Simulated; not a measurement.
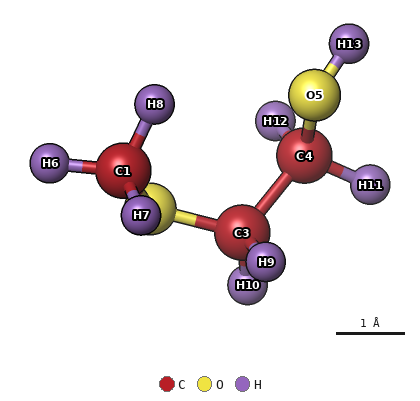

The structure (ball-and-stick view, seen at a tilt; atoms are numbered from 1 in the order of the input).

**Single-point calculation, with input and output: C$_{3}$H$_{8}$O$_{2}$**

System: C$_{3}$H$_{8}$O$_{2}$, SMILES COCCO.
Method: RKS r2SCAN-D4/def2-TZVPP.

The geometry comes from this level: PBE0-D4/def2-TZVP. Figures and captions count atoms from 1; the log counts them from 0 in places.

The input:
```yaml
crystal:
  periodic: [false, false, false]
  atoms:
    - {symbol: C, position_ang: [1.066002, 1.421884, 0.352683]}
    - {symbol: O, position_ang: [1.064659, 0.451440, -0.666161]}
    - {symbol: C, position_ang: [-0.197519, -0.081207, -0.967098]}
    - {symbol: C, position_ang: [-0.623551, -1.222891, -0.075260]}
    - {symbol: O, position_ang: [-0.989597, -0.725131, 1.197115]}
    - {symbol: H, position_ang: [2.076006, 1.831215, 0.398881]}
    - {symbol: H, position_ang: [0.365586, 2.236333, 0.121411]}
    - {symbol: H, position_ang: [0.796604, 0.999870, 1.324926]}
    - {symbol: H, position_ang: [-0.967784, 0.703952, -0.943503]}
    - {symbol: H, position_ang: [-0.134838, -0.461031, -1.991710]}
    - {symbol: H, position_ang: [-1.471506, -1.733890, -0.555346]}
    - {symbol: H, position_ang: [0.207651, -1.936237, 0.000533]}
    - {symbol: H, position_ang: [-1.169211, -1.467410, 1.777929]}
basis:
  gaussian: {orbitals: def2-TZVPP}
hamiltonian: {xc: r2scan, dispersion: d4}
output: {forces: true, orbitals: {seedname: orbitals}}
```

Run as:
```bash
dft run in.yaml --threads 4 --pin off --events-out ev --progress --plain --max-ram 10444MiB
```

What the program printed:
```
Functional definition: r2SCAN
  name "r2SCAN"
  cite "Furness, Kaplan, Ning, Perdew & Sun, J. Phys. Chem. Lett. 11, 8208 (2020) doi:10.1021/acs.jpclett.0c02405"
  cite "Furness, Kaplan, Ning, Perdew & Sun, J. Phys. Chem. Lett. 11, 9248 (2020) doi:10.1021/acs.jpclett.0c03077"
  parent r2scan
  parameter k0 = 0.174
  parameter k1 = 0.065
  parameter a1 = 4.9479
  exchange = r2scan_x(k0 = k0, k1 = k1, a1 = a1)
  correlation = r2scan_c
1314 factors; their error is unknown
mean field evaluation 1: about -7323.2159 eV, gradient 7.2e1 eV
mean field evaluation 2: about -7310.7957 eV, gradient 1.1e2 eV
mean field evaluation 4: about -7333.7938 eV, gradient 6.1e0 eV
mean field evaluation 8: about -7333.8661 eV, gradient 3.1e-1 eV
mean field evaluation 16: about -7333.8272 eV, gradient 7.5e-4 eV
mean field -7333.82724187 eV, -269.5131800919 hartree, gradient 8.4e-5 eV, S^2 0.000000; 0 other end points of the search recorded, 0 dependent functions left out
the calculation of the forces begins
reference -7333.82725413 eV, -269.5131805428 hartree; 21, 21 occupied and 246, 246 virtual orbitals, 1314 factors
Total energy: -7333.88164320 eV, -269.5151793039 hartree
Atom 0 at     1.066002     1.421884     0.352683 Å, force     0.007935     0.217754     0.243327 eV/Å
Atom 1 at     1.064659     0.451440    -0.666161 Å, force     0.311983    -0.093542    -0.164577 eV/Å
Atom 2 at    -0.197519    -0.081207    -0.967098 Å, force    -0.265318    -0.045914    -0.126707 eV/Å
Atom 3 at    -0.623551    -1.222891    -0.075260 Å, force     0.052918    -0.208955    -0.226090 eV/Å
Atom 4 at    -0.989597    -0.725131     1.197115 Å, force    -0.062031     0.193263     0.259748 eV/Å
Atom 5 at     2.076006     1.831215     0.398881 Å, force    -0.018303    -0.013663    -0.005317 eV/Å
Atom 6 at     0.365586     2.236333     0.121411 Å, force    -0.007350     0.002774    -0.000950 eV/Å
Atom 7 at     0.796604     0.999870     1.324926 Å, force     0.003303     0.005424     0.000262 eV/Å
Atom 8 at    -0.967784     0.703952    -0.943503 Å, force    -0.014348     0.019371     0.007341 eV/Å
Atom 9 at    -0.134838    -0.461031    -1.991710 Å, force     0.004511    -0.004274     0.003420 eV/Å
Atom 10 at    -1.471506    -1.733890    -0.555346 Å, force    -0.016440    -0.016271    -0.015475 eV/Å
Atom 11 at     0.207651    -1.936237     0.000533 Å, force     0.011929    -0.011195    -0.000249 eV/Å
Atom 12 at    -1.169211    -1.467410     1.777929 Å, force    -0.008788    -0.044772     0.025267 eV/Å
Dipole moment:    -0.205750    -0.257394     0.095886 e Å
```

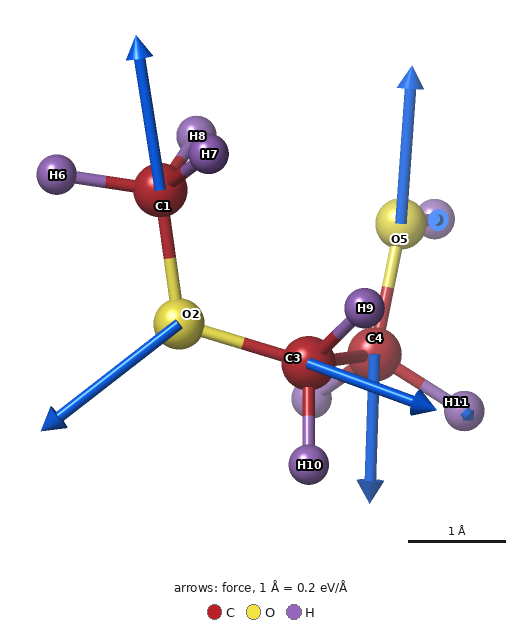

Forces on the atoms as blue arrows (ball-and-stick view, seen at a tilt; atoms are numbered from 1 in the order of the input); the smallest are left out. The largest act on O2 (0.36 eV/Å); O5 (0.33 eV/Å); C1 (0.33 eV/Å); C4 (0.31 eV/Å), among others. The geometry is not a stationary point of this energy.

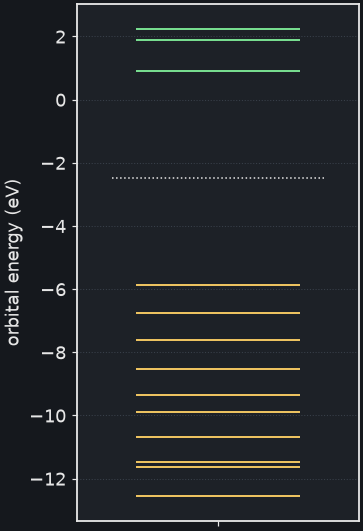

Orbital energies near the frontier; the dotted line parts filled from empty levels, and levels within 0.02 eV of each other stand side by side. Highest filled −5.88 eV, lowest empty 0.91 eV, 6.79 eV apart.

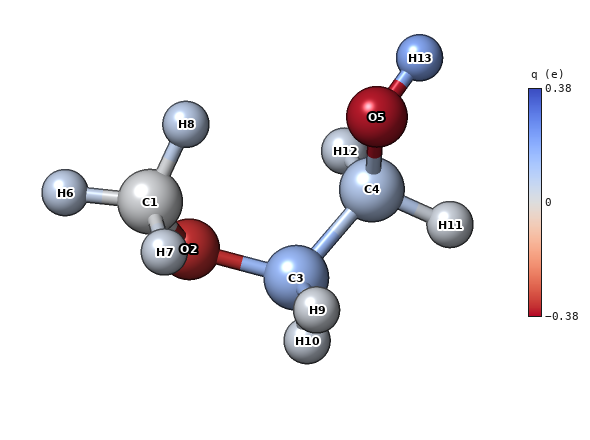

Mulliken charges, as the colour of each atom (ball-and-stick view, seen at a tilt; atoms are numbered from 1 in the order of the input; Mulliken charges depend strongly on the basis). By element: C +0.01 to +0.15, O −0.36 to −0.34 and H +0.02 to +0.19 e.

Summary:

| quantity | value |
| --- | --- |
| outcome | converged |
| total energy | −7333.8816 eV |
| mean-field energy | −7333.8273 eV |
| dispersion energy | −0.0544 eV |
| SCF solution under orbital rotations | stable |
| HOMO | −5.88 eV |
| LUMO | 0.91 eV |
| largest force (length of the vector) | 0.365 eV/Å |
| dipole moment | 1.65 D |
| hardware | 4 threads of Intel Xeon @ 2.90GHz, 15 GiB of memory available, shared host |
| wall time | 4 s (CPU time 14 s) |
| peak memory | 0.36 GiB |
